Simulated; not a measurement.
## Run report: SnAu, single-point calculation

The run: single-point calculation of SnAu (4 atoms in the cell). Method and program: DFT PBEsol, scalar-relativistic, plane waves, PAW, no spin polarisation.

The structure derives from an entry of the Crystallography Open Database.

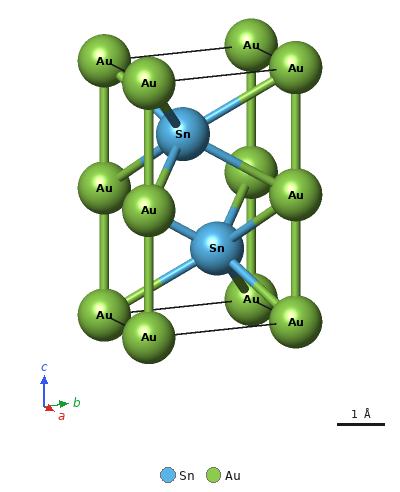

Fig. 1: The structure as given in the input (ball-and-stick view of the cell of the calculation, seen slightly off an axis). Near neighbours in the crystal (not all of them lie inside the picture): Sn has 6 Au at 2.85 Å; Au has 2 Au at 2.76 Å and 6 Sn at 2.85 Å.

**Input file**
```yaml
crystal:
  lattice:
    - [4.314, 0.0, 0.0]
    - [-2.157, 3.7360335919, 0.0]
    - [0.0, 0.0, 5.512]
  atoms:
    - { symbol: Sn, position: [0.3333333333, 0.6666666667, 0.25] }
    - { symbol: Sn, position: [0.6666666667, 0.3333333333, 0.75] }
    - { symbol: Au, position: [0.0, 0.0, 0.0] }
    - { symbol: Au, position: [0.0, 0.0, 0.5] }
basis:
  ecutwfc: 420
  fft_grid_basis: typed
kpoints:
  mp_grid: { grid: [9, 9, 6] }
hamiltonian:
  xc: pbesol
  pseudopotentials: { kind: paw }
scf:
  occupations: { method: gaussian, width: 0.05 }
output:
  forces: true
  stress: true
  eigenvalues: true
  bader: true
  write_density: true
  volumetric_format: npy
```

Hardware: 1 thread of Arm Neoverse N1, 98 GiB of memory available, shared host.

Launched with:
```bash
dft run input.yaml --threads 1 --pin off --max-ram 2560MiB --backend cpu --events-out ev --progress --plain --runs-dir out
```

**Output**
```
Engine: dft, aarch64-unknown-linux-gnu
Pseudopotentials: kind: paw
Pseudopotential: Sn, paw, valence charge 14, recommended cutoff 420 eV (normal), Sn.paw
Pseudopotential: Au, paw, valence charge 19, recommended cutoff 420 eV (normal), Au.paw
Functional definition: PBEsol
  exchange = pbesol_x
  correlation = pbesol_c
Crystal: 4 atoms, lattice volume = 88.838 Å³
Basis set: ecut = 420 eV, 1753 PW (Γ), exchange–correlation on 60×60×80 points (8 copies of the dense FFT grid, shifted against one another)
Bands: 40, of which v1, the nominal top of the filled ones, is band 33 counted from 1 (32 counted from 0)
Symmetry: 24 space group operations
Space group: P63/mmc (ITA 194), of the structure as read, at distance tolerance 4.5e-5 Å
k-points: 48 of 486
Non-local potential: Sn, projectors of the file, l = 0: 2, l = 1: 2, l = 2: 2, l = 3: 2
Non-local potential: Au, projectors of the file, l = 0: 3, l = 1: 2, l = 2: 2, l = 3: 1
PAW form: soft (Blöchl's): semilocal exchange-correlation on the pseudo side does not see the compensation charge
PAW frozen core: Sn, regenerated for the run's functional, and the local potential with it (the file was generated under x = pbe(κ = 0.804, μ = 0.2195149727645171), c = pbe(β = 0.06672455060314922))
PAW frozen core: Au, regenerated for the run's functional, and the local potential with it (the file was generated under x = pbe(κ = 0.804, μ = 0.2195149727645171), c = pbe(β = 0.06672455060314922))
PAW one-centre angular grid: Sn, 590 points (default); XC on 64 Gauss nodes
PAW one-centre angular grid: Au, 590 points (default); XC on 64 Gauss nodes
Initial density: superposition of atomic densities (neutral atoms: chi_scale 0, normalization atom), corrected by the library's trained network
Initial wavefunctions: pseudopotential atomic-orbital guess
Functional: x = pbesol(κ = 0.804, μ = 0.12345679012345678), c = pbesol(β = 0.046)
SCF iter   1: F=—  HF=-37914.548861 eV  |F-HF|=—  |Δ(HF+E_count)|=         —  Δρ=3.93e-3  dr2=1.16e-2  ethr=1.77e-3  ⟨swp⟩=7.1  Hψ=7965  notcnv=0  defer=11
preconditioner: auto → LDOS  [metal: Δε(μ)=0.064 eV  Ē_g=15.685 eV  σ=0.050 eV  W_gap=0.48  n_scr=22 (ndim 8)  ℏωp=27.9 eV  f_vac=0.022  D(μ)=1.68/eV (n_scr^D=8)  β→1.0]
SCF iter   2: F=—  HF=-37914.548281 eV  |F-HF|=—  |Δ(HF+E_count)|=   5.80e-4  Δρ=2.91e-3  dr2=6.48e-3  ethr=1.75e-5  ⟨swp⟩=2.4  Hψ=3958  notcnv=0  defer=99
SCF iter   3: F=—  HF=-37914.545414 eV  |F-HF|=—  |Δ(HF+E_count)|=   2.87e-3  Δρ=3.03e-4  dr2=8.05e-5  ethr=9.82e-6  ⟨swp⟩=2.0  Hψ=3227  notcnv=0  defer=99
SCF iter   4: F=—  HF=-37914.545422 eV  |F-HF|=—  |Δ(HF+E_count)|=   8.03e-6  Δρ=7.71e-5  dr2=4.87e-6  ethr=1.22e-7  ⟨swp⟩=2.0  Hψ=3304  notcnv=0  defer=99
SCF iter   5: F=—  HF=-37914.545421 eV  |F-HF|=—  |Δ(HF+E_count)|=   7.24e-7  Δρ=1.63e-5  dr2=2.57e-7  ethr=7.37e-9  ⟨swp⟩=2.0  Hψ=3016  notcnv=0  defer=99
SCF iter   6: F=-37914.545421 eV  HF=-37914.545421 eV  |F-HF|=1.23e-9  |Δ(HF+E_count)|=   1.09e-7  Δρ=3.04e-6  dr2=9.54e-9  ethr=1.52e-10  ⟨swp⟩=9.3  Hψ=8294  notcnv=0
SCF 1 converged in 6 iterations: F = -37914.545421 eV  dr2 = 9.54e-9
  greatest PAW one-centre occupation: 1.001 electrons in one spin orbital (limit 2), on the Au atom at site 2 (counted from 0), in its partial waves of l = 0
SCF converged after 6 iterations
Free energy (F): -37914.545421 eV
Harris-Foulkes:  -37914.545421 eV  (|F-HF|=1.23e-9)
Internal energy: -37914.543342 eV  (E = F + TS)
E sigma→0 (E₀):  -37914.544382 eV
Entropy (-TS):   -0.002079 eV (-0.520 meV/atom)
Fermi energy:    14.523975 eV
--- Per-component energies (eV) ---
  E_band       = -740.517033
  E_kinetic    = 1585.417070
  E_local      = -6251.868961  (includes V_loc(G=0)·N_el)
  E_nonlocal   = 90.776948
  E_hartree    = 3009.221183
  E_xc         = -1213.404978
  E_vxc        = -745.557499  (∫ρ·V_xc dr)
  E_paw        = -27261.960528  (= ΣΔE_a)
  E_vpaw       = -1437.731782  (= ΣTr[D̂ρ^β])
  E_aug_tail   = 0.002655  (compensation charges beyond the density's cutoff)
  E_ewald      = -7873.915370
  E_core_change = 1.188638  (= ΣΔE_core)
  E_smearing   = -0.002079  (= −TS)
  E_closure    = 0.000000  (closes the sum)
  Σ components = -37914.545421   (vs F -37914.545421, Δ=0.00e0)
--- Forces (eV/Å), atoms counted from 1 ---
  atom   1  Sn     0.00000000     0.00000000     0.00000000
  atom   2  Sn     0.00000000    -0.00000000    -0.00000000
  atom   3  Au    -0.00000000     0.00000000     0.00000000
  atom   4  Au    -0.00000000     0.00000000     0.00000000
  max |Σ_I F_I| component: 9.25e-18 eV/Å
--- Stress (GPa, compression-positive) ---
        1.288640      -0.000000       0.000000
        0.000000       1.288640       0.000000
        0.000000       0.000000       1.346522
  P = ⅓ Tr σ = 1.3079 GPa (13.079 kbar)
--- Band table (eV; the first three rows and the last of 48) ---
  k-point 0: bands = ["-91.8552", "-91.8470", "-43.3596", "-43.2366", "-43.2366", "-43.2187", "-43.2187", "-43.1626", "-7.0206", "-7.0206", "-6.9976", "-6.9976", "-6.9899", "-6.9899", "-6.9800", "-6.9619", "-6.9530", "-6.9530", "3.4473", "7.7166", "8.0474", "8.2215", "8.2215", "8.2496", "9.0649", "9.0649", "9.7622", "9.7622", "10.7428", "10.7428", "13.6865", "15.4080", "15.4080", "17.3971", "17.6221", "17.9089", "17.9089", "18.7177", "20.4429", "20.4429"]
  k-point 1: bands = ["-91.8546", "-91.8476", "-43.3466", "-43.2354", "-43.2354", "-43.2199", "-43.2199", "-43.1760", "-7.0190", "-7.0190", "-6.9990", "-6.9990", "-6.9876", "-6.9876", "-6.9786", "-6.9629", "-6.9556", "-6.9556", "3.6032", "6.9030", "7.8978", "8.3220", "8.3220", "9.1328", "9.1328", "9.2458", "9.6707", "9.6707", "10.5336", "10.5336", "13.5160", "15.7010", "15.7010", "17.1054", "17.7700", "17.8588", "17.8588", "18.8010", "20.3653", "20.3653"]
  k-point 2: bands = ["-91.8531", "-91.8491", "-43.3108", "-43.2321", "-43.2321", "-43.2232", "-43.2232", "-43.2123", "-7.0145", "-7.0145", "-7.0030", "-7.0030", "-6.9812", "-6.9812", "-6.9749", "-6.9659", "-6.9628", "-6.9628", "4.0602", "5.7554", "8.4099", "8.6059", "8.6059", "9.3306", "9.3306", "9.4057", "9.4057", "9.6200", "10.0814", "10.0814", "13.6719", "15.9564", "16.3922", "16.3922", "17.6447", "17.6447", "18.6667", "19.0080", "20.2065", "20.2522"]
  k-point 47: bands = ["-91.8511", "-91.8511", "-43.2616", "-43.2616", "-43.2281", "-43.2281", "-43.2280", "-43.2280", "-6.9995", "-6.9995", "-6.9912", "-6.9912", "-6.9858", "-6.9858", "-6.9856", "-6.9856", "-6.9500", "-6.9500", "6.3303", "6.3303", "8.7096", "8.7096", "8.8876", "8.8876", "9.2979", "9.2979", "9.7399", "9.7399", "9.7775", "9.7775", "11.2638", "11.2638", "12.2383", "12.2383", "19.6292", "19.6292", "20.5131", "20.5131", "21.4660", "21.4660"]
--- Bader charges: 4 sites ---
  site symbol  charge [e]  shift [e]
     0     Sn      0.6916     0.0001
     1     Sn      0.6916     0.0001
     2     Au     -0.6916     0.0001
     3     Au     -0.6916     0.0001
  estimated error of the sums over rays = 3.6e-4 e
```

**Key numbers**

| quantity | value |
| --- | --- |
| outcome | converged |
| space group (tolerance 0.01 Å) | P6₃/mmc (194) |
| electrons treated | 66 |
| free energy | −37914.5454 eV |
| Fermi energy | 14.524 eV |
| gap on the k-point mesh | none (metallic) |
| pressure | 1.31 GPa |
| largest force (length of the vector) | under 0.001 eV/Å |
| wall time | 47 s |
| peak memory | 0.41 GiB |

**Notes**

Spin–orbit coupling is left out, which matters for Au.
